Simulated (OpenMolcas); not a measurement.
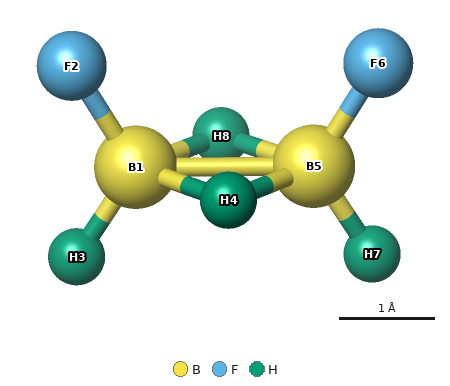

*The input geometry (ball-and-stick view, seen at a tilt; atoms are numbered from 1 in the order of the input).*

Bond lengths as drawn: B–B 1.87 Å, B–F 1.33 Å and B–H 1.17 to 1.36 Å.

B$_{2}$H$_{4}$F$_{2}$: property calculation (part 1 of 3)

B$_{2}$H$_{4}$F$_{2}$ (diborane 1,2-di F), computed with TPSS/4-31G, RKS, PCM solvent acetone (OpenMolcas 26.06).

The geometry comes from this level: GFN2-xTB.

Input
```
>>> EXPORT MOLCAS_PRINT=2
&GATEWAY
BasisSet
B.4-31G....
B1 0.900280 0.135600 0.220540 angstrom
B5 -0.901660 -0.069840 -0.243330 angstrom
End of Basis
BasisSet
F.4-31G....
F2 1.577350 -0.870490 0.774860 angstrom
F6 -1.523610 -1.233090 -0.048610 angstrom
End of Basis
BasisSet
H.4-31G....
H3 1.468510 1.149340 0.064650 angstrom
H4 -0.279410 0.344870 0.872020 angstrom
H7 -1.518140 0.797180 -0.736440 angstrom
H8 0.276680 -0.253560 -0.903690 angstrom
End of Basis
RF-Input
PCM-Model
Solvent=acetone
End of RF-Input
&SEWARD
&SCF
KSDFT
2
1.0 MGGA_X_TPSS
1.0 MGGA_C_TPSS
Thresholds
1e-06 0.001 0.001 0.01
PrOrbitals
1
&LOCALISATION
Boys
```

Launch command:
```bash
export MOLCAS_MEM=1860
pymolcas mol.inp > mol.log
```

The program's output
```
--- Start Module: gateway ---

                                              &GATEWAY

                       available to each process: 1.9 GB of memory, 1 thread

++    Symmetry information:
      ---------------------

                    Character Table for C1

                             E
                    a        1  x, y, xy, Rz, z, xz, Ry, yz, Rx, I
--

++    Basis set information:
      ----------------------

      Basis set label: B.4-31G.........

      Electronic valence basis set:
      ------------------
      Associated Effective Charge   5.000000 au
      Associated Actual Charge      5.000000 au
      Nuclear Model: Point charge

      Shell  nPrim  nBasis  Cartesian Spherical Contaminant
         s       8       3        X
         p       4       2        X

      Basis set label: F.4-31G.........

      Electronic valence basis set:
      ------------------
      Associated Effective Charge   9.000000 au
      Associated Actual Charge      9.000000 au
      Nuclear Model: Point charge

      Shell  nPrim  nBasis  Cartesian Spherical Contaminant
         s       8       3        X
         p       4       2        X

      Basis set label: H.4-31G.........

      Electronic valence basis set:
      ------------------
      Associated Effective Charge   1.000000 au
      Associated Actual Charge      1.000000 au
      Nuclear Model: Point charge

      Shell  nPrim  nBasis  Cartesian Spherical Contaminant
         s       4       2        X
--

++    Molecular structure info:
      -------------------------

                    ************************************************
                    **** Cartesian Coordinates / bohr, angstrom ****
                    ************************************************

     Center  Label                x              y              z                     x              y              z
        1      B1               1.701283       0.256247       0.416760              0.900280       0.135600       0.220540
        2      B5              -1.703890      -0.131978      -0.459827             -0.901660      -0.069840      -0.243330
        3      F2               2.980760      -1.644988       1.464273              1.577350      -0.870490       0.774860
        4      F6              -2.879206      -2.330202      -0.091860             -1.523610      -1.233090      -0.048610
        5      H3               2.775082       2.171938       0.122171              1.468510       1.149340       0.064650
        6      H4              -0.528008       0.651710       1.647879             -0.279410       0.344870       0.872020
        7      H7              -2.868869       1.506452      -1.391670             -1.518140       0.797180      -0.736440
        8      H8               0.522849      -0.479159      -1.707727              0.276680      -0.253560      -0.903690

                    ***************************************
                    *    InterNuclear Distances / bohr    *
                    ***************************************

               1 B1            2 B5            3 F2            4 F6            5 H3            6 H4
    1 B1       0.000000
    2 B5       3.537560        0.000000
    3 F2       2.519730        5.285575        0.000000
    4 F6       5.284817        2.519713        6.101660        0.000000
    5 H3       2.215784        5.070300        4.051230        7.230909        0.000000
    6 H4       2.577166        2.537576        4.197616        4.176915        3.943258        0.000000
    7 H7       5.071461        2.215843        7.232298        4.050868        5.881221        3.930530
    8 H8       2.538301        2.576074        4.178763        4.196590        3.930571        3.693678

               7 H7            8 H8
    7 H7       0.000000
    8 H8       3.942879        0.000000

                    *******************************************
                    *    InterNuclear Distances / angstrom    *
                    *******************************************

               1 B1            2 B5            3 F2            4 F6            5 H3            6 H4
    1 B1       0.000000
    2 B5       1.871996        0.000000
    3 F2       1.333383        2.797006        0.000000
    4 F6       2.796605        1.333375        3.228860        0.000000
    5 H3       1.172542        2.683087        2.143818        3.826432        0.000000
    6 H4       1.363777        1.342827        2.221283        2.210328        2.086682        0.000000
    7 H7       2.683702        1.172574        3.827167        2.143627        3.112208        2.079947
    8 H8       1.343211        1.363200        2.211306        2.220740        2.079969        1.954610

               7 H7            8 H8
    7 H7       0.000000
    8 H8       2.086482        0.000000

                    **************************************
                    *    Valence Bond Angles / degree    *
                    **************************************
                          Atom centers                 Phi
                      3 F2       1 B1       5 H3       117.49
                      3 F2       1 B1       6 H4       110.88
                      3 F2       1 B1       8 H8       111.41
                      5 H3       1 B1       6 H4       110.49
                      5 H3       1 B1       8 H8       111.36
                      6 H4       1 B1       8 H8        92.45
                      4 F6       2 B5       6 H4       111.36
                      4 F6       2 B5       7 H7       117.47
                      4 F6       2 B5       8 H8       110.88
                      6 H4       2 B5       7 H7       111.38
                      6 H4       2 B5       8 H8        92.49
                      7 H7       2 B5       8 H8       110.51
                      1 B1       6 H4       2 B5        87.52
                      1 B1       8 H8       2 B5        87.52

           ***************************************************************
           *              Valence Dihedral Angles / degree               *
           ***************************************************************
                    Atom centers                       Phi1     Phi2     Theta
           2 B5       6 H4       1 B1       3 F2         87.52   110.88  -112.89
           2 B5       6 H4       1 B1       5 H3         87.52   110.49   115.05
           2 B5       6 H4       1 B1       8 H8         87.52    92.45     1.16
           1 B1       6 H4       2 B5       4 F6         87.52   111.36   112.44
           1 B1       6 H4       2 B5       7 H7         87.52   111.38  -114.32
           1 B1       6 H4       2 B5       8 H8         87.52    92.49    -1.14
           2 B5       8 H8       1 B1       3 F2         87.52   111.41   112.44
           2 B5       8 H8       1 B1       5 H3         87.52   111.36  -114.27
           2 B5       8 H8       1 B1       6 H4         87.52    92.45    -1.14
           1 B1       8 H8       2 B5       4 F6         87.52   110.88  -112.85
           1 B1       8 H8       2 B5       6 H4         87.52    92.49     1.16
           1 B1       8 H8       2 B5       7 H7         87.52   110.51   115.10
--

            Nuclear Potential Energy            104.38165337 au

--- Stop Module: gateway /rc=_RC_ALL_IS_WELL_ ---

--- Start Module: seward ---

                                              &SEWARD

                       available to each process: 1.9 GB of memory, 1 thread

               SEWARD will generate:
                  Multipole Moment integrals up to order  2
                  Kinetic Energy integrals
                  Nuclear Attraction integrals (point charge)
                  One-Electron Hamiltonian integrals
                  Velocity integrals
                  Reaction Field integrals (PCM)
                  Orbital angular momentum around (  0.0281  -1.0972   0.3788 )
                  Velocity quadrupole around (  0.0281  -1.0972   0.3788 )
                  Two-Electron Repulsion integrals

                   Integrals are discarded if absolute value <: 1.00E-14
                   Integral cutoff threshold is set to       <: 1.00E-16

            Nuclear Potential Energy            104.38165337 au

      Basis set specifications :
      Symmetry species         a
      Basis functions           44

--- Stop Module: seward /rc=_RC_ALL_IS_WELL_ ---

--- Start Module: scf ---

                                                &SCF

                       available to each process: 1.9 GB of memory, 1 thread

 ###############################################################################
 ###     Minimized-density-differences option turned off!                    ###
 ###############################################################################
++    Input section:
      --------------

      Header of the integral files:

      Cartesian coordinates in angstrom:
      -----------------------------------------------------
      No.  Label        X            Y            Z
      -----------------------------------------------------
       1   B1         0.90028000   0.13560000   0.22054000
       2   B5        -0.90166000  -0.06984000  -0.24333000
       3   F2         1.57735000  -0.87049000   0.77486000
       4   F6        -1.52361000  -1.23309000  -0.04861000
       5   H3         1.46851000   1.14934000   0.06465000
       6   H4        -0.27941000   0.34487000   0.87202000
       7   H7        -1.51814000   0.79718000  -0.73644000
       8   H8         0.27668000  -0.25356000  -0.90369000
      -----------------------------------------------------
      Nuclear repulsion energy =  104.38165337
--

++    Orbital specifications:
      -----------------------

      Symmetry species               1
                                     a
      Frozen orbitals                0
      Occupied orbitals             16
      Secondary orbitals            28
      Deleted orbitals               0
      Total number of orbitals      44
      Number of basis functions     44
--

      Molecular charge                           0.000

      Polarizable Continuum Model (PCM) activated
      Solvent: acetone
      Version: Dielectric
      Average area for surface element on the cavity boundary: 0.4000 angstrom^2
      Minimum radius for added spheres: 0.2000 angstrom
      Calculation type: equilibrium

      Numerical integration parameters
      --------------------------------
      Radial quadrature type:                         MHL
      Size of radial grid:                            75
      Lebedev angular grid:                           29
      Angular grid pruned with the crowding factor:  3.00E+00
                                 and fading factor:  6.00E+00
      Screening threshold for integral computation:   1.00E-11
      Radial quadrature accuracy:                     1.00E-25
      Maximum batch size:                             128
      AO values are stored on disk
      The same grid will be used for all iterations.

      DFT functional specifications
      -----------------------------
      Using Libxc version: 6.2.2
      Please cite the following reference:
      S. Lehtola, C. Steigemann, M. J.T. Oliveira, and M. A.L. Marques.,  SoftwareX 7, 1–5 (2018) doi:10.1016/j.softx.2017.11.002

      * Tao, Perdew, Staroverov & Scuseria
        - J. Tao, J. P. Perdew, V. N. Staroverov, and G. E. Scuseria.,  Phys. Rev. Lett. 91, 146401 (2003) doi:10.1103/PhysRevLett.91.146401
      * Tao, Perdew, Staroverov & Scuseria
        - J. Tao, J. P. Perdew, V. N. Staroverov, and G. E. Scuseria.,  Phys. Rev. Lett. 91, 146401 (2003) doi:10.1103/PhysRevLett.91.146401

++    Optimization specifications:
      ----------------------------

      SCF Algorithm: Conventional
      D(i)-D(i-1) density differences are used
      Number of density matrices in core                 5
      Maximum number of NDDO SCF iterations            400
      Maximum number of HF SCF iterations              400
      Threshold for SCF energy change             1.00E-06
      Threshold for density matrix                1.00E-03
      Threshold for Fock matrix                   1.00E-03
      Threshold for linear dependence             1.00E-09
      Threshold at which DIIS is turned on        1.50E-01
      Maximum depth in the DIIS procedure                5
      Maximum depth in the BFGS Hessian update          30
      Threshold at which QNR/C2DIIS is turned on  7.50E-02
      Threshold for Norm(delta) (QNR/C2DIIS)      1.00E-02
      All orbitals punched on: SCFORB
--

      Input vectors read from INPORB
      Orbital file label: *Guess orbitals

++ Convergence information
                                   [...]      iterations: Energy and convergence statistics

Iter     Tot. [...]      One-elec.       Two-elec.     Energy      Max Dij or  Max Fij      DNorm      TNorm      AccCon     Time
         Energy          Energy          Energy        Change      Delta Norm                                                in Sec.
   1  -251.142756020  -388.101606787   130.217985892   0.00E+00    8.70E-01*   1.51E-01*    6.39E+00   5.30E+01   None         1.
   2  -250.581647948  -383.716219801   126.393706979   5.61E-01*   1.25E-01*   1.34E-01*    4.52E+00   5.24E+01   EDIIS        0.
   3  -251.575435408  -391.524861589   133.208561306  -9.94E-01*   9.64E-02*   3.58E-02*    1.32E+00   5.38E+01   c2DIIS       0.
   4  -251.585427838  -388.178407030   129.852114318  -9.99E-03*   3.86E-03*   1.33E-02*    6.61E-01   5.31E+01   c2DIIS       0.
   5  -251.595080564  -389.498542029   131.162596591  -9.65E-03*   2.29E-03    4.09E-04     3.64E-02   5.33E+01   QNRc2DIIS    0.
   6  -251.595083450  -389.465888605   131.129940281  -2.89E-06*   8.25E-04    2.49E-04     1.17E-02   5.33E+01   QNRc2DIIS    0.
   7  -251.595085080  -389.482142088   131.146192134  -1.63E-06*   1.64E-04    6.75E-05     3.76E-03   5.33E+01   QNRc2DIIS    0.
   8  -251.595085099  -389.479819040   131.143869066  -1.98E-08    8.37E-05    3.60E-05     6.91E-04   5.33E+01   QNRc2DIIS    0.

       Convergence after   8 Iterations
--
```

Timing: the OpenMolcas run behind this (8 atoms in its input) took 5.4 s (wall time) on one thread of Arm Neoverse V1. The host was shared, so the time is rough.
